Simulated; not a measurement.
**CH2N (doublet): one geometry, many settings**

What do other methods and options give for CH2N (doublet) at this geometry, and how long do they take?

Method: the settings change from run to run; program: unnamed code, Gaussian basis.

25 further runs of the same task are left out: 11 that didn't finish, 14 set aside as unsound or not needed. Runs told in other sessions of the task aren't counted.

## (1) The geometry

The geometry is a PBE0/def2-TZVP stationary point (not a proven minimum).

4 atoms, charge 0, spin multiplicity 2.

Atoms are counted from 1 here; the program's logs count them from 0.

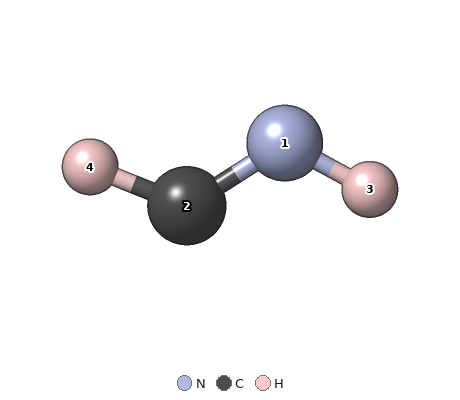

The structure; nitrogen light blue, carbon dark grey, hydrogen pink; atoms are numbered from 1 in the order of the file.

## (2) CISD/STO-3G

Contents of in.yaml:

```yaml
crystal:
  periodic: [false, false, false]
  atoms:
    - {symbol: N, position_ang: [0.000000, -0.172031, 0.548148]}
    - {symbol: C, position_ang: [0.000000, 0.195022, -0.621447]}
    - {symbol: H, position_ang: [0.000000, 0.535251, 1.282826]}
    - {symbol: H, position_ang: [0.000000, -0.468538, -1.494872]}
basis:
  gaussian: {orbitals: STO-3G}
magnetization: {spin_polarized: false, initial_magnetization: 1}
correlation: {active_space: {ras: {orbitals: [5, 1, 4], electrons: 11, max_holes: 2, max_particles: 2}, fixed_orbitals: true}}
scf: {lower_state_search: light}
output: {forces: true}
```

Command:

```console
> dft run in.yaml --threads 1 --pin off --events-out ev --progress --plain --max-ram 2393MiB
```

Log:

```text
Functional definition: HF
  name "HF"
  cite "Fock, Z. Phys. 61, 126 (1930) doi:10.1007/BF01340294"
  parent pbe
  exchange = exact_x
  correlation = 0
159 factors; integrals over basis functions are off by at most 4.7e-5 eV
mean field evaluation 1: about -2507.6300 eV, gradient 1.2e1 eV
mean field evaluation 2: about -2507.6765 eV, gradient 1.2e1 eV
mean field evaluation 4: about -2508.2876 eV, gradient 2.4e0 eV
mean field evaluation 8: about -2508.3594 eV, gradient 1.7e-2 eV
mean field -2508.35870738 eV, -92.1804822697 hartree, gradient 2.8e-6 eV, S^2 0.750000; 0 other end points of the search recorded, 0 dependent functions left out
reference -2508.35870738 eV, -92.1804822697 hartree; 8, 7 occupied and 4, 5 virtual orbitals, 159 factors
state -2511.96369921 eV, -92.3129632757 hartree
the calculation of the forces begins
mean field evaluation 16: about -2508.3587 eV, gradient 2.8e-6 eV
Total energy: -2511.96369921 eV, -92.3129632757 hartree
Atom 0 at     0.000000    -0.172031     0.548148 Å, force    -0.000000    -3.819945     3.429299 eV/Å
Atom 1 at     0.000000     0.195022    -0.621447 Å, force     0.000000     2.558282    -4.484191 eV/Å
Atom 2 at     0.000000     0.535251     1.282826 Å, force    -0.000000     1.846055     1.511028 eV/Å
Atom 3 at     0.000000    -0.468538    -1.494872 Å, force    -0.000000    -0.584393    -0.456136 eV/Å
Dipole moment:     0.000000     0.164143     0.013683 e Å
```

It took 0.15 s on 1 thread of AMD EPYC 9B14, shared host.

From the report: 626 determinants.

## (3) HF (ROHF)/6-31G

Contents of in.yaml:

```yaml
crystal:
  periodic: [false, false, false]
  atoms:
    - {symbol: N, position_ang: [0.000000, -0.172031, 0.548148]}
    - {symbol: C, position_ang: [0.000000, 0.195022, -0.621447]}
    - {symbol: H, position_ang: [0.000000, 0.535251, 1.282826]}
    - {symbol: H, position_ang: [0.000000, -0.468538, -1.494872]}
basis:
  gaussian: {orbitals: 6-31G}
magnetization: {spin_polarized: false, initial_magnetization: 1}
hamiltonian: {xc: hf}
output: {forces: true, orbitals: {seedname: orbitals}}
```

Same command.

Log, shortened:

```text
Functional definition: HF
  name "HF"
  cite "Fock, Z. Phys. 61, 126 (1930) doi:10.1007/BF01340294"
  parent pbe
[...]
323 factors; integrals over basis functions are off by at most 2.7e-4 eV
[...]
mean field -2540.12857265 eV, -93.3480032839 hartree, gradient 5.7e-6 eV, S^2 0.750000; 0 other end points of the search recorded, 0 dependent functions left out
[...]
reference -2540.12857265 eV, -93.3480032839 hartree; 8, 7 occupied and 14, 15 virtual orbitals, 323 factors
Total energy: -2540.12857265 eV, -93.3480032839 hartree
Atom 0 at     0.000000    -0.172031     0.548148 Å, force     0.000000     0.722268     1.238448 eV/Å
Atom 1 at     0.000000     0.195022    -0.621447 Å, force    -0.000000    -0.719249    -1.327433 eV/Å
Atom 2 at     0.000000     0.535251     1.282826 Å, force     0.000000    -0.590446    -0.278008 eV/Å
Atom 3 at     0.000000    -0.468538    -1.494872 Å, force     0.000000     0.587427     0.366992 eV/Å
Dipole moment:    -0.000000     0.248727    -0.111375 e Å
```

Run time: 0.15 s. Hardware: 1 thread of AMD EPYC 9B14, shared host.

## (4) HF (UHF)/def2-SVP

Edit in.yaml of step 3 so:

```diff
@@ -8,5 +8,5 @@
 basis:
-  gaussian: {orbitals: 6-31G}
-magnetization: {spin_polarized: false, initial_magnetization: 1}
+  gaussian: {orbitals: def2-SVP}
+magnetization: {spin_polarized: true, initial_magnetization: 1}
 hamiltonian: {xc: hf}
-output: {forces: true, orbitals: {seedname: orbitals}}
+output: {orbitals: {seedname: orbitals}}
```

Same command.

Log:

```text
Functional definition: HF
  name "HF"
  cite "Fock, Z. Phys. 61, 126 (1930) doi:10.1007/BF01340294"
  parent pbe
  exchange = exact_x
  correlation = 0
393 factors; integrals over basis functions are off by at most 1.5e-3 eV
mean field evaluation 1: about -2538.2778 eV, gradient 1.5e1 eV
mean field evaluation 2: about -2538.2804 eV, gradient 1.5e1 eV
mean field evaluation 4: about -2539.4758 eV, gradient 2.7e0 eV
mean field evaluation 8: about -2539.5827 eV, gradient 3.6e-1 eV
mean field evaluation 16: about -2539.6102 eV, gradient 1.8e-5 eV
mean field evaluation 32: about -2529.5539 eV, gradient 1.8e1 eV
mean field -2539.61016853 eV, -93.3289522837 hartree, gradient 1.8e-5 eV, S^2 0.829834; 0 other end points of the search recorded, 0 dependent functions left out
reference -2539.61016853 eV, -93.3289522837 hartree; 8, 7 occupied and 30, 31 virtual orbitals, 393 factors
Total energy: -2539.61016853 eV, -93.3289522837 hartree
```

Run time: 0.45 s. Hardware: 1 thread of AMD EPYC 9B14, shared host.

From the report: ⟨S²⟩ of the determinant 0.830 (pure doublet: 0.75).

## (5) HF (ROHF)/6-31++G**

Edit in.yaml of step 4 so:

```diff
@@ -8,5 +8,5 @@
 basis:
-  gaussian: {orbitals: def2-SVP}
-magnetization: {spin_polarized: true, initial_magnetization: 1}
+  gaussian: {orbitals: "6-31++G**"}
+magnetization: {spin_polarized: false, initial_magnetization: 1}
 hamiltonian: {xc: hf}
-output: {orbitals: {seedname: orbitals}}
+output: {forces: true, orbitals: {seedname: orbitals}}
```

Same command.

Log, shortened:

```text
Functional definition: HF
  name "HF"
  cite "Fock, Z. Phys. 61, 126 (1930) doi:10.1007/BF01340294"
  parent pbe
[...]
459 factors; integrals over basis functions are off by at most 9.7e-4 eV
[...]
mean field -2541.66279699 eV, -93.4043849885 hartree, gradient 1.6e-5 eV, S^2 0.750000; 0 other end points of the search recorded, 0 dependent functions left out
[...]
reference -2541.66279699 eV, -93.4043849885 hartree; 8, 7 occupied and 42, 43 virtual orbitals, 459 factors
Total energy: -2541.66279699 eV, -93.4043849885 hartree
Atom 0 at     0.000000    -0.172031     0.548148 Å, force     0.000000     0.444920     0.310469 eV/Å
Atom 1 at     0.000000     0.195022    -0.621447 Å, force     0.000000    -0.495032     0.055209 eV/Å
Atom 2 at     0.000000     0.535251     1.282826 Å, force     0.000000    -0.361447    -0.653598 eV/Å
Atom 3 at     0.000000    -0.468538    -1.494872 Å, force    -0.000000     0.411559     0.287920 eV/Å
Dipole moment:    -0.000000     0.210494    -0.112991 e Å
```

Run time: 0.27 s. Hardware: 1 thread of AMD EPYC 9B14, shared host.

## (6) BCCD on UHF/6-31G*

Contents of in.yaml:

```yaml
crystal:
  periodic: [false, false, false]
  atoms:
    - {symbol: N, position_ang: [0.000000, -0.172031, 0.548148]}
    - {symbol: C, position_ang: [0.000000, 0.195022, -0.621447]}
    - {symbol: H, position_ang: [0.000000, 0.535251, 1.282826]}
    - {symbol: H, position_ang: [0.000000, -0.468538, -1.494872]}
basis:
  gaussian: {orbitals: "6-31G*"}
magnetization: {spin_polarized: true, initial_magnetization: 1}
hamiltonian: {pseudopotentials: {relativity: scalar}}
correlation: {method: bccd, electrons: valence}
output: {forces: true}
```

The command is unchanged.

Log, shortened:

```text
Functional definition: HF
  name "HF"
  cite "Fock, Z. Phys. 61, 126 (1930) doi:10.1007/BF01340294"
  parent pbe
[...]
346 factors; integrals over basis functions are off by at most 8.1e-4 eV
[...]
mean field -2542.61873535 eV, -93.4395150752 hartree, gradient 2.8e-6 eV, S^2 0.828452; 3 other end points of the search recorded, 0 dependent functions left out
determinant -2542.61873535 eV, -93.4395150752 hartree, with singles and doubles -2550.41693768 eV, -93.7260937252 hartree
determinant -2539.42058856 eV, -93.3219853483 hartree, with singles and doubles -2547.23455441 eV, -93.6091432970 hartree
2 core orbitals not correlated: weight in the atoms' cores, before any rotation towards them, 1.000 or more for the frozen orbitals, at most 0.000 for the correlated occupied ones
reference -2542.61873535 eV, -93.4395150752 hartree; 6, 5 occupied and 26, 27 virtual orbitals, 346 factors
second order -7.13585879 eV of doubles, -0.00000000 eV of singles
cycle   1  -7.76479894 eV  change    3.3e-2 eV  update   1.9e-2
[...]
cycle  13  -7.76795641 eV  change   -5.3e-7 eV  update   4.2e-7
[...]
Total energy: -2550.38669176 eV, -93.7249822080 hartree
Relativity: scalar
Atom 0 at     0.000000    -0.172031     0.548148 Å, force    -0.000000    -0.740815     1.348598 eV/Å
Atom 1 at     0.000000     0.195022    -0.621447 Å, force     0.000000     0.581131    -1.459987 eV/Å
Atom 2 at     0.000000     0.535251     1.282826 Å, force     0.000000     0.195065     0.104426 eV/Å
Atom 3 at     0.000000    -0.468538    -1.494872 Å, force     0.000000    -0.035380     0.006962 eV/Å
Dipole moment:    -0.000000     0.142831    -0.006444 e Å
```

Wall time 2 s (1 thread of AMD EPYC 9B14, shared host).

From the report: ⟨S²⟩ of the determinant 0.828 (pure doublet: 0.75); correlation -7.7680 eV; largest double amplitude 0.11.

## (7) CCSD/def2-SVPD

Contents of in.yaml:

```yaml
crystal:
  periodic: [false, false, false]
  atoms:
    - {symbol: N, position_ang: [0.000000, -0.172031, 0.548148]}
    - {symbol: C, position_ang: [0.000000, 0.195022, -0.621447]}
    - {symbol: H, position_ang: [0.000000, 0.535251, 1.282826]}
    - {symbol: H, position_ang: [0.000000, -0.468538, -1.494872]}
basis:
  gaussian: {orbitals: def2-SVPD}
magnetization: {spin_polarized: false, initial_magnetization: 1}
hamiltonian: {xc: {name: r2SCAN}}
correlation: {method: ccsd, electrons: outside_noble_gas}
output: {forces: true}
```

Same command.

Log, shortened:

```text
Functional definition: r2SCAN
  name "r2SCAN"
  cite "Furness, Kaplan, Ning, Perdew & Sun, J. Phys. Chem. Lett. 11, 8208 (2020) doi:10.1021/acs.jpclett.0c02405"
  cite "Furness, Kaplan, Ning, Perdew & Sun, J. Phys. Chem. Lett. 11, 9248 (2020) doi:10.1021/acs.jpclett.0c03077"
  parent r2scan
[...]
556 factors; integrals over basis functions are off by at most 9.8e-4 eV
[...]
mean field -2553.64194836 eV, -93.8446106816 hartree, gradient 3.7e-6 eV, S^2 0.750000; 0 other end points of the search recorded, 0 dependent functions left out
[...]
2 core orbitals not correlated: weight in the atoms' cores, before any rotation towards them, 1.000 or more for the frozen orbitals, at most 0.000 for the correlated occupied ones
reference -2539.32860420 eV, -93.3186049856 hartree; 6, 5 occupied and 48, 49 virtual orbitals, 556 factors
second order -8.42330155 eV of doubles, -0.29421542 eV of singles
cycle   1  -8.43785352 eV  change    2.7e-1 eV  update   8.5e-2
[...]
cycle  13  -8.78932272 eV  change   -3.0e-6 eV  update   1.1e-6
[...]
Total energy: -2548.11792692 eV, -93.6416066380 hartree
Atom 0 at     0.000000    -0.172031     0.548148 Å, force    -0.000000    -0.421142     1.177438 eV/Å
Atom 1 at     0.000000     0.195022    -0.621447 Å, force    -0.000000     0.404272    -1.141315 eV/Å
Atom 2 at     0.000000     0.535251     1.282826 Å, force     0.000000     0.086500     0.140650 eV/Å
Atom 3 at     0.000000    -0.468538    -1.494872 Å, force     0.000000    -0.069630    -0.176774 eV/Å
Dipole moment:     0.000000     0.110725    -0.012105 e Å
```

Run time: 6 s. Hardware: 1 thread of AMD EPYC 9B14, shared host.

From the report: correlation -8.7893 eV; T1 0.014; largest double amplitude 0.09. The orbitals are Kohn-Sham ones, so correlation energy and T1 don't compare with those on Hartree-Fock orbitals.

## (8) The runs in one table

| level | correlated | functions | energy (eV) | time |
| --- | --- | --- | --- | --- |
| CISD/STO-3G | outside noble gas | 12 | -2511.9637 | 0.15 s |
| HF (ROHF)/6-31G |  | 22 | -2540.1286 | 0.15 s |
| HF (UHF)/def2-SVP |  | 38 | -2539.6102 | 0.45 s |
| HF (ROHF)/6-31++G** |  | 50 | -2541.6628 | 0.27 s |
| BCCD on UHF/6-31G* (relativity set) | valence | 34 | -2550.3867 | 2 s |
| CCSD/def2-SVPD (on r2SCAN orbitals) | outside noble gas | 56 | -2548.1179 | 6 s |

## (9) Summary of results

| quantity | value |
| --- | --- |
| runs | 6 |
| quickest | CISD/STO-3G, 0.15 s |
| slowest | CCSD/def2-SVPD (on r2SCAN orbitals), 6 s |

**Reading.** Total energies in different bases, with other cores or another treatment of relativity can't be set against each other. CCSD/def2-SVPD (on r2SCAN orbitals) took 40 times as long as CISD/STO-3G; the jobs differ in more than the method.
